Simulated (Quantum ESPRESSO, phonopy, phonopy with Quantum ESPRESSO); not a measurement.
# BN (F-43m): phonons against volume, part 8 of 8

Aim: how the vibrations of BN shift with volume, and the expansion that follows. The starting cell is a computed one from a database.

Quantum ESPRESSO 7.5; DFT PBE, scalar-relativistic, plane waves, GBRV ultrasoft pseudopotentials.

So far. Step 25 (Self-consistent run, V/V0 1.045): The run ends at a pressure of -15.06 GPa. Step 26 (Zone-centre response): The Born charges sum to zero within 0.0013 e; the rest is removed before use. Acoustic frequencies in this log differ from zero by the error of the sum rule, which ph.x does not impose.

## Step 27: A displaced supercell

One atom (for the harmonic constants) or a pair of atoms (for the cubic ones) is moved by a few hundredths of an ångström; the forces on all atoms give a column of force constants. The threshold is tight because the forces are small.

System of this step: BN. The cell holds 54 atoms: 27 B and 27 N. Its edges and angles: a = 7.802 Å, b = 7.802 Å, c = 7.802 Å, α = 60.0°, β = 60.0°, γ = 60.0°. It derives from BN, repeated 3×3×3.

The input, disp-00001.in:

```
&CONTROL
  calculation = 'scf'
  prefix      = 'x'
  outdir      = './tmp'
  pseudo_dir  = './pseudo'
  tprnfor     = .true.
  disk_io     = 'none'
/
&SYSTEM
  ibrav       = 0
  nat         = 54
  ntyp        = 2
  ecutwfc     = 45.0
  ecutrho     = 270.0
  occupations = 'fixed'
  nbnd        = 110
/
&ELECTRONS
  conv_thr         = 1.0d-11
  mixing_beta      = 0.7
  electron_maxstep = 100
/
ATOMIC_SPECIES
 B      10.8100  B.upf
 N      14.0070  N.upf
CELL_PARAMETERS angstrom
     0.000000000    5.516869342    5.516869342
     5.516869342    0.000000000    5.516869342
     5.516869342    5.516869342    0.000000000
ATOMIC_POSITIONS crystal
 B      0.002563435   0.000000000   0.000000000
 B      0.333333333   0.000000000   0.000000000
 B      0.666666667   0.000000000   0.000000000
 B      0.000000000   0.333333333   0.000000000
 B      0.333333333   0.333333333   0.000000000
 B      0.666666667   0.333333333   0.000000000
 B      0.000000000   0.666666667   0.000000000
 B      0.333333333   0.666666667   0.000000000
 B      0.666666667   0.666666667   0.000000000
 B      0.000000000   0.000000000   0.333333333
 B      0.333333333   0.000000000   0.333333333
 B      0.666666667   0.000000000   0.333333333
 B      0.000000000   0.333333333   0.333333333
 B      0.333333333   0.333333333   0.333333333
 B      0.666666667   0.333333333   0.333333333
 B      0.000000000   0.666666667   0.333333333
 B      0.333333333   0.666666667   0.333333333
 B      0.666666667   0.666666667   0.333333333
 B      0.000000000   0.000000000   0.666666667
 B      0.333333333   0.000000000   0.666666667
 B      0.666666667   0.000000000   0.666666667
 B      0.000000000   0.333333333   0.666666667
 B      0.333333333   0.333333333   0.666666667
 B      0.666666667   0.333333333   0.666666667
 B      0.000000000   0.666666667   0.666666667
 B      0.333333333   0.666666667   0.666666667
 B      0.666666667   0.666666667   0.666666667
 N      0.250000000   0.250000000   0.250000000
 N      0.583333333   0.250000000   0.250000000
 N      0.916666667   0.250000000   0.250000000
 N      0.250000000   0.583333333   0.250000000
 N      0.583333333   0.583333333   0.250000000
 N      0.916666667   0.583333333   0.250000000
 N      0.250000000   0.916666667   0.250000000
 N      0.583333333   0.916666667   0.250000000
 N      0.916666667   0.916666667   0.250000000
 N      0.250000000   0.250000000   0.583333333
 N      0.583333333   0.250000000   0.583333333
 N      0.916666667   0.250000000   0.583333333
 N      0.250000000   0.583333333   0.583333333
 N      0.583333333   0.583333333   0.583333333
 N      0.916666667   0.583333333   0.583333333
 N      0.250000000   0.916666667   0.583333333
 N      0.583333333   0.916666667   0.583333333
 N      0.916666667   0.916666667   0.583333333
 N      0.250000000   0.250000000   0.916666667
 N      0.583333333   0.250000000   0.916666667
 N      0.916666667   0.250000000   0.916666667
 N      0.250000000   0.583333333   0.916666667
 N      0.583333333   0.583333333   0.916666667
 N      0.916666667   0.583333333   0.916666667
 N      0.250000000   0.916666667   0.916666667
 N      0.583333333   0.916666667   0.916666667
 N      0.916666667   0.916666667   0.916666667
K_POINTS automatic
 3 3 3 0 0 0
```

Launch:

```
OMP_NUM_THREADS=1 mpirun -n 4 pw.x -nk 4 -in disp-00001.in > disp-00001.out
```

The log of the run:

```text
[banner, memory and clock lines left out]
Program PWSCF v.7.5

     Message from routine setup:
     using ibrav=0 with symmetry is DISCOURAGED, use correct ibrav instead

     G-vector sticks info

     bravais-lattice index     =            0
     lattice parameter (alat)  =      14.7437  a.u.
     unit-cell volume          =    2266.2337 (a.u.)^3
     number of atoms/cell      =           54
     number of atomic types    =            2
     number of electrons       =       216.00
[...]
atom    1 type  1   force =     0.00053092   -0.01578133   -0.01578133
     atom    2 type  1   force =     0.00025241    0.00183123    0.00183123
     atom    3 type  1   force =    -0.00030017    0.00182891    0.00182891
[...]
atom   53 type  2   force =     0.00000922   -0.00046453   -0.00046453
     atom   54 type  2   force =     0.00051927    0.00335267    0.00335267

     Total force =     0.024971     Total SCF correction =     0.000002
     Message from routine punch:
     Nothing written, as per user request (disk_io='none')
[key lines of the parts left out:]
!    total energy              =    -721.12681253 Ry
convergence has been achieved in  20 iterations
```

The job ended after 8.3 min (4 MPI ranks of Arm Neoverse N1, shared host).

## Step 28: Lattice dynamics at this volume, V/V0 1.045

This step: DFT PBE, scalar-relativistic, plane waves, GBRV ultrasoft pseudopotentials (phonopy with Quantum ESPRESSO 4.10.0 / 7.5).

Elapsed: 8.9 min, on 8 threads; 69 min of CPU time.

Phonopy, LO-TO term from ph.x's tensors. The phonon branches at the labelled points (cm⁻¹):

```tsv
point	branch 1	branch 2	branch 3	branch 4	branch 5	branch 6
Γ	0	0	0	972	972	1211
X	708	708	795	795	972	1086
U	660	802	821	838	910	1021
jump to K	660	802	821	838	910	1021
Γ	0	0	0	972	972	1211
L	494	494	893	893	895	1090
W	728	752	833	899	924	942
X	708	708	795	795	972	1086
```

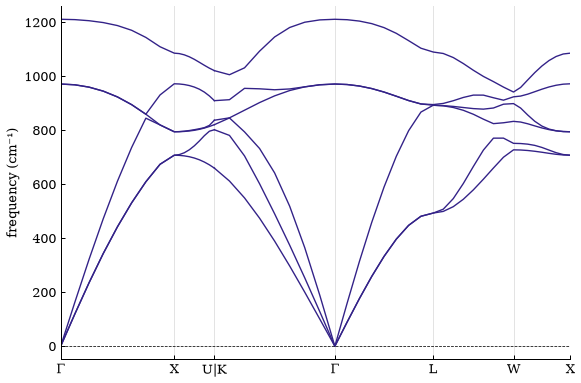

Phonon branches along the path.

No mode is imaginary beyond numerical noise along the path. The highest zone-centre mode (no LO–TO term) moved by -5.4 % for a volume change of +4.5 %.

The time given is that of the 2 pw.x runs on displaced cells behind this step, not all of which are shown.

## Step 29: Ground state at this cell, V/V0 1.06

A tight ground state at this cell gives the energy and pressure of this member.

This step: DFT PBE, scalar-relativistic, plane waves, GBRV ultrasoft pseudopotentials (Quantum ESPRESSO 7.5).

System of this step: BN. It takes space group F-43m (No. 216, cubic). Conventional cell: a = 3.695 Å, b = 3.695 Å, c = 3.695 Å, α = 90.00°, β = 90.00°, γ = 90.00°. Nearest to B lie 4 N at 1.60 Å. Nearest to N lie 4 B at 1.60 Å. Farther neighbours and most contacts between anions are not listed.

The input, scf.in:

```
&CONTROL
  calculation = 'scf'
  prefix      = 'x'
  outdir      = './tmp'
  pseudo_dir  = './pseudo'
  tprnfor     = .true.
  tstress     = .true.
/
&SYSTEM
  ibrav       = 0
  nat         = 2
  ntyp        = 2
  ecutwfc     = 45.0
  ecutrho     = 270.0
  occupations = 'fixed'
  nbnd        = 6
/
&ELECTRONS
  conv_thr         = 1.0d-12
  mixing_beta      = 0.7
  electron_maxstep = 100
/
ATOMIC_SPECIES
 B      10.8100  B.upf
 N      14.0070  N.upf
CELL_PARAMETERS angstrom
     0.000000000    1.847713515    1.847713515
     1.847713515    0.000000000    1.847713515
     1.847713515    1.847713515    0.000000000
ATOMIC_POSITIONS crystal
 B      0.000000000   0.000000000   0.000000000
 N      0.750000000   0.750000000   0.750000000
K_POINTS automatic
 12 12 12 0 0 0
```

Launch:

```
OMP_NUM_THREADS=1 mpirun -n 8 pw.x -nk 8 -in scf.in > scf.out
```

The log of the run:

```text
[banner, memory and clock lines left out]
Program PWSCF v.7.5

     Message from routine setup:
     using ibrav=0 with symmetry is DISCOURAGED, use correct ibrav instead

     G-vector sticks info

     bravais-lattice index     =            0
     lattice parameter (alat)  =       4.9380  a.u.
     unit-cell volume          =      85.1394 (a.u.)^3
     number of atoms/cell      =            2
     number of atomic types    =            2
     number of electrons       =         8.00
[...]
atom    2 type  2   force =    -0.00000000    0.00000000    0.00000000

     Total force =     0.000000     Total SCF correction =     0.000000

     Computing stress (Cartesian axis) and pressure

          total   stress  (Ry/bohr**3)                   (kbar)     P=     -194.18
[...]
0.00000000  -0.00131999  -0.00000000            0.00     -194.18       -0.00
  -0.00000000   0.00000000  -0.00131999           -0.00        0.00     -194.18

     XML data file, charge density, pseudopotentials, collected wavefunctions
[key lines of the parts left out:]
!    total energy              =     -26.70701818 Ry
convergence has been achieved in  16 iterations
```

Run time: 2.5 s. Hardware: 8 MPI ranks.

The run ends at a pressure of -19.42 GPa.

## Step 30: Born charges and dielectric tensor

In a polar crystal the Born charges and ε∞ give the long-range dipole term that a finite supercell misses.

The input, ph.in:

```
phonons
&INPUTPH
  prefix = 'x'
  outdir = './tmp'
  fildyn = 'x.dyn'
  tr2_ph = 1.0d-18
  epsil  = .true.
/
0.000000000 0.000000000 0.000000000
```

scf.in is that of step 29.

Launch:

```
OMP_NUM_THREADS=1 mpirun -n 8 ph.x -nk 8 -in ph.in > ph.out
```

The log of the run:

```text
[banner, memory and clock lines left out]
Program PHONON v.7.5

     ./tmp/x.save/

     IMPORTANT: XC functional enforced from input :
     Exchange-correlation= PBE
                           (   1   4   3   4   0   0   0)
     Any further DFT definition will be discarded
     Please, verify this is what you really want

     G-vector sticks info

     Reading collected, re-writing distributed wavefunctions in ./tmp/

     Number and degeneracy of irreps per q-point
       N         xq(1)         xq(2)         xq(3)   N irreps
[...]
freq (    1) =       0.975399 [THz] =      32.535800 [cm-1]
     freq (    2) =       0.975399 [THz] =      32.535800 [cm-1]
     freq (    3) =       0.975399 [THz] =      32.535800 [cm-1]
     freq (    4) =      28.610925 [THz] =     954.357741 [cm-1]
     freq (    5) =      28.610925 [THz] =     954.357741 [cm-1]
     freq (    6) =      28.610925 [THz] =     954.357741 [cm-1]
 **************************************************************************

     Mode symmetry, T_d (-43m)  point group:

     freq (   1-   3) =         32.5  [cm-1]   --> T_2  G_15 P_4   I+R
     freq (   4-   6) =        954.4  [cm-1]   --> T_2  G_15 P_4   I+R
```

Wall time 15 s (8 MPI ranks); 2 min of CPU time.

The Born charges sum to zero within 0.0013 e; the rest is removed before use. Acoustic frequencies in this log differ from zero by the error of the sum rule, which ph.x does not impose.

## Step 31: A displaced supercell

One atom (for the harmonic constants) or a pair of atoms (for the cubic ones) is moved by a few hundredths of an ångström; the forces on all atoms give a column of force constants. The threshold is tight because the forces are small.

System of this step: BN. The cell holds 54 atoms: 27 B and 27 N. Cell: a = 7.839 Å, b = 7.839 Å, c = 7.839 Å, α = 60.0°, β = 60.0°, γ = 60.0°. It derives from BN, repeated 3×3×3.

disp-00001.in: that of step 27 with these lines changed.

```diff
@@ -26,7 +26,7 @@
 CELL_PARAMETERS angstrom
-     0.000000000    5.516869342    5.516869342
-     5.516869342    0.000000000    5.516869342
-     5.516869342    5.516869342    0.000000000
+     0.000000000    5.543140545    5.543140545
+     5.543140545    0.000000000    5.543140545
+     5.543140545    5.543140545    0.000000000
 ATOMIC_POSITIONS crystal
- B      0.002563435   0.000000000   0.000000000
+ B      0.002551286   0.000000000   0.000000000
  B      0.333333333   0.000000000   0.000000000
```

Launch:

```
OMP_NUM_THREADS=1 mpirun -n 4 pw.x -nk 4 -in disp-00001.in > disp-00001.out
```

The log of the run:

```text
[banner, memory and clock lines left out]
Program PWSCF v.7.5

     Message from routine setup:
     using ibrav=0 with symmetry is DISCOURAGED, use correct ibrav instead

     G-vector sticks info

     bravais-lattice index     =            0
     lattice parameter (alat)  =      14.8139  a.u.
     unit-cell volume          =    2298.7634 (a.u.)^3
     number of atoms/cell      =           54
     number of atomic types    =            2
     number of electrons       =       216.00
[...]
atom    1 type  1   force =     0.00050387   -0.01527716   -0.01527716
     atom    2 type  1   force =     0.00025364    0.00180132    0.00180132
     atom    3 type  1   force =    -0.00030983    0.00180103    0.00180103
[...]
atom   53 type  2   force =     0.00000945   -0.00046323   -0.00046323
     atom   54 type  2   force =     0.00033793    0.00315893    0.00315893

     Total force =     0.024183     Total SCF correction =     0.000001
     Message from routine punch:
     Nothing written, as per user request (disk_io='none')
[key lines of the parts left out:]
!    total energy              =    -721.08886186 Ry
convergence has been achieved in  23 iterations
```

It took 8.8 min on 4 MPI ranks.

## Step 32: Lattice dynamics at this volume, V/V0 1.06

This step: DFT PBE, scalar-relativistic, plane waves, GBRV ultrasoft pseudopotentials (phonopy with Quantum ESPRESSO 4.10.0 / 7.5).

It took 13 min on 8 threads.

Phonopy, LO-TO term from ph.x's tensors. Phonon branches along the path, in cm⁻¹:

```tsv
point	branch 1	branch 2	branch 3	branch 4	branch 5	branch 6
Γ	0	0	0	954	954	1195
X	702	702	774	774	958	1073
U	657	784	799	830	896	1007
jump to K	657	784	799	830	896	1007
Γ	0	0	0	954	954	1195
L	492	492	873	873	876	1080
W	715	744	820	880	909	929
X	702	702	774	774	958	1073
```

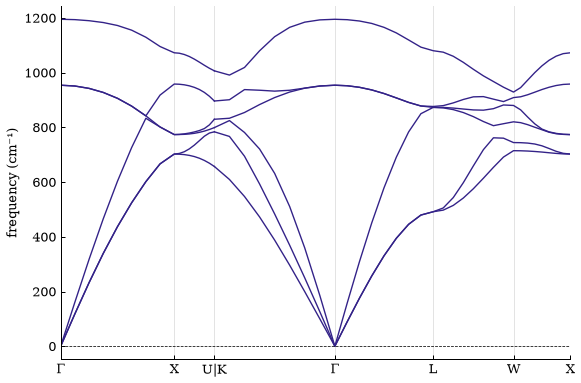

Phonon branches along the path.

No mode is imaginary beyond numerical noise along the path. The highest zone-centre mode (no LO–TO term) moved by -7.1 % for a volume change of +6.0 %.

The time given is that of the 2 pw.x runs on displaced cells behind this step, not all of which are shown.

## Step 33: How the modes move with volume

This step: DFT PBE, scalar-relativistic, plane waves, GBRV ultrasoft pseudopotentials (phonopy 4.10.0).

This step gave:

```
share of modes with a negative Grüneisen parameter : 0
```

Mean Grüneisen, by row:

```tsv
T (K)	heat-capacity-weighted mean	root mean square
50	0.693	0.723
100	0.67	0.708
200	0.786	0.857
300	0.9	0.976
500	0.981	1.05
800	1.01	1.076
```

Mean mode Grueneisen parameter against wavenumber:

```tsv
wavenumber (cm⁻¹)	mean mode Grueneisen parameter
21	-
105	0.836
190	0.668
316	0.707
400	0.659
484	0.59
569	0.629
695	0.713
779	0.873
864	1.27
948	1.43
1074	0.914
1158	0.89
1243	0.931
```

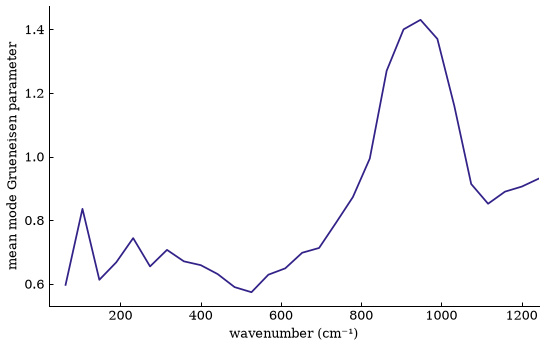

Mean mode Grueneisen parameter, plotted against wavenumber.

Volume series, by row:

```tsv
V/V0	V (Å³/atom)	pressure (GPa)	E - E0 (meV/atom)	gap (eV)	zero-point energy (meV/atom)	lowest on the path (cm⁻¹)	highest at Gamma without the LO-TO term (cm⁻¹)
0.97	5.773	11.96	6.624	4.499	160.8	0.1	1066
0.985	5.862	5.77	1.644	4.483	158.2	0.1	1046
1	5.951	0.003	0	4.466	155.7	0.1	1027
1.015	6.04	-5.374	1.458	4.45	153.2	0.1	1008
1.03	6.13	-10.39	5.808	4.433	150.8	0.1	989.4
1.045	6.219	-15.06	12.86	4.416	148.4	0.1	971.5
1.06	6.308	-19.42	22.42	4.4	146.1	0.1	954.1
```

Table of optical frequency at Gamma without the LO-TO term, mode 4 by V/V0:

```tsv
V/V0	optical frequency at Gamma without the LO-TO term, mode 4 (cm⁻¹)
0.9700	1066
0.9850	1046
1.0000	1027
1.0150	1008
1.0300	989
1.0450	972
1.0600	954
```

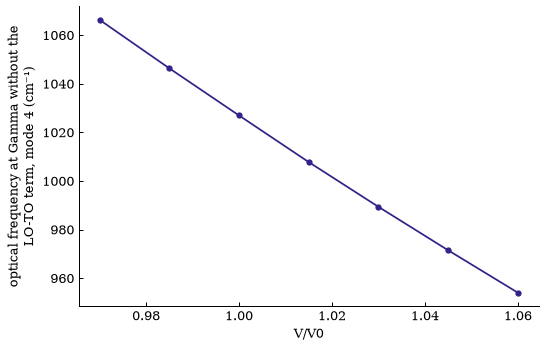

Optical frequency at Gamma without the LO-TO term, mode 4, plotted against V/V0.

Grüneisen at points, by row:

```tsv
point	branch	frequency (cm⁻¹)	mode Grüneisen parameter
Γ	4	1027	1.25
Γ	6	1263	0.95
X	1	721.4	0.39
X	3	863.7	1.86
X	5	1017	1
X	6	1129	0.88
U	1	669.6	0.32
U	2	852.8	0.93
U	3	865.2	1.07
U	4	889.5	1.77
U	5	956.5	1.17
U	6	1069	1.06
K	1	669.6	0.32
K	2	852.8	0.93
K	3	865.2	1.07
K	4	889.5	1.77
K	5	956.5	1.17
K	6	1069	1.06
L	1	500.3	0.32
L	3	954.9	1.43
L	4	955.4	1.51
L	6	1122	0.66
W	1	763.5	0.97
W	2	771.7	0.54
W	3	874.1	1.08
W	4	961.8	1.54
W	5	976.5	1.31
W	6	983.2	0.98
```

## Step 34: Free-energy fit

This step gave:

```yaml
volume_expansion_coefficient_at_300_k: 5.99 1e-6/K
isothermal_bulk_modulus_at_300_k: 359.7 GPa
c_p_at_300_k: 8.504 J/mol-atom/K
grueneisen_parameter_at_300_k: 0.92
```

Table of energy (each curve on its own zero) by volume; values in meV/atom:

```tsv
volume (Å³/atom)	static	F at 0 K	F at 300 K	F at 1300 K
5.773	6.62	14.1	14.4	23.1
5.862	1.64	6.56	6.77	12.7
5.951	0	2.42	2.54	5.62
6.040	1.46	1.31	1.32	1.29
6.130	5.81	3.26	3.16	0.21
6.219	12.9	7.96	7.76	1.85
6.308	22.4	15.2	14.9	6.01
```

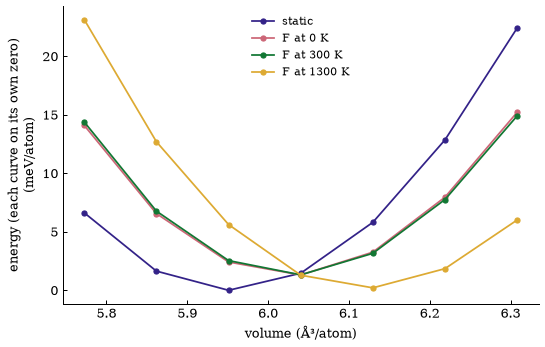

Energy (each curve on its own zero) against volume.

Phonopy-qha, vinet fit of F(V) at each temperature; no electronic free energy. Qha vinet, by row:

```tsv
T (K)	fitted volume (Å³/atom)	alpha_V (1e-6/K)	B_T (GPa)	C_P (J/mol-atom/K)	Grueneisen
100	6.026	0.26	360.9	0.469	0.7385
150	6.027	0.96	360.8	1.668	0.7504
200	6.027	2.27	360.6	3.639	0.8159
250	6.028	4.05	360.2	6.042	0.8759
300	6.029	5.99	359.7	8.504	0.9199
350	6.032	7.85	359	10.79	0.9504
400	6.034	9.53	358.2	12.8	0.9716
450	6.037	10.98	357.4	14.52	0.9866
500	6.041	12.22	356.5	15.97	0.9977
550	6.045	13.27	355.6	17.19	1.006
600	6.049	14.16	354.7	18.22	1.013
650	6.053	14.92	353.8	19.09	1.018
700	6.058	15.56	352.9	19.82	1.022
750	6.063	16.12	352	20.45	1.026
800	6.068	16.59	351.2	20.99	1.028
850	6.073	17.01	350.4	21.45	1.031
900	6.078	17.37	349.6	21.86	1.033
950	6.083	17.68	348.8	22.21	1.034
1000	6.089	17.96	348.1	22.52	1.036
1050	6.094	18.21	347.3	22.81	1.038
1100	6.1	18.42	346.7	23.06	1.039
1150	6.105	18.61	346	23.28	1.04
1200	6.111	18.78	345.4	23.48	1.041
1250	6.117	18.94	344.8	23.67	1.041
```

The volume expansion coefficient, phonopy-qha, Vinet by temperature:

```tsv
temperature (K)	volume expansion coefficient, phonopy-qha, Vinet (1e-6/K)
100	0.26
200	2.27
300	5.99
400	9.53
500	12.2
600	14.2
700	15.6
800	16.6
900	17.4
1000	18.0
1100	18.4
1200	18.8
```

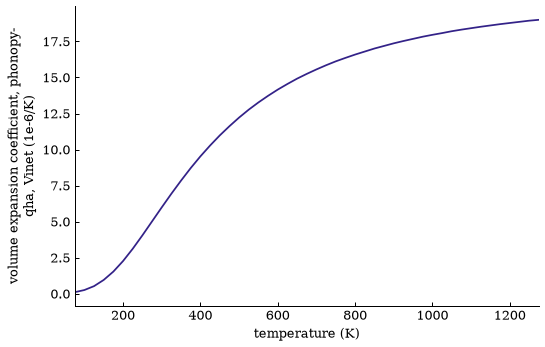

Volume expansion coefficient, phonopy-qha, Vinet against temperature.

The fit gives a volume expansion of 5.99 × 10⁻⁶/K at 300 K.

## Step 35: Outcome

```json
{"volume expansion coefficient at 300 K": "5.99 1e-6/K", "isothermal bulk modulus at 300 K": "359.7 GPa", "C_P at 300 K": "8.504 J/mol-atom/K", "Grüneisen parameter at 300 K": "0.92", "mean mode Grüneisen parameter at 300 K": "0.9"}
```

Near room temperature BN expands by 5.99 × 10⁻⁶/K in volume by PBE, with C_P = 8.50 J/(mol K) per mole of atoms and B_T = 360 GPa. The q-mesh is coarse, and the expansion can converge slowly with it. C_P at room temperature is 34 % of the classical 3R an atom, so the stiffest modes are still partly frozen out. The heat-capacity-weighted Grüneisen parameter goes from 0.693 at 50 K to 1.01 at 800 K. Weighting γ by the density of states and each mode's heat capacity at 300 K, modes below 430 cm⁻¹ give about 9 % of the sum of γC that drives the expansion, those up to 850 cm⁻¹ 40 % and the rest 51 %. Among the labelled points γ is largest for branch 3 at X (864 cm⁻¹, 1.9) and smallest for branch 1 at U (670 cm⁻¹, 0.32). The supercell is small: only its own wavevectors are exact, and branches between them are interpolated and can be misplaced.

Calculation against experiment:

```
                                 quantity  measured  PBE GBRV ultrasoft, Quantum ESPRESSO
                   lattice constant a (Å)    3.6152                        3.624 (+0.3 %)
Raman mode, TO mode at zone centre (cm⁻¹)   1053.93                         1027 (-2.6 %)
```

Measured values from arxiv:cond-mat/0702656 (2007).

How well it matches: The lattice constant a is off by +0.3 %: good agreement. The Raman mode is off by -2.6 %: good agreement. The grades are ours: good and fair within 0.7 and 1.5 % for the lattice constant a and 3 and 7 % for the Raman mode. For lattice constants and Raman mode the calculation has a static lattice, without zero-point motion or thermal expansion (measured at up to 300 K).

[Logs are printed without paths, hosts, clocks, repeated set-up lines and the standing remarks that a program may print on its own settings, such as how far it seeks lower states.]

[Hosts, paths, dates, database ids (printed as entryN), source tags and the programs' standing remarks are cut or masked in the printed files.]

[A step with changed settings may run another functional than the one named; its input shows which.]

[Pressures of single members of a volume series are the stress at the run's cutoff; with an incomplete basis they can lie off −dE/dV of the same runs, and they are not shown converged.]
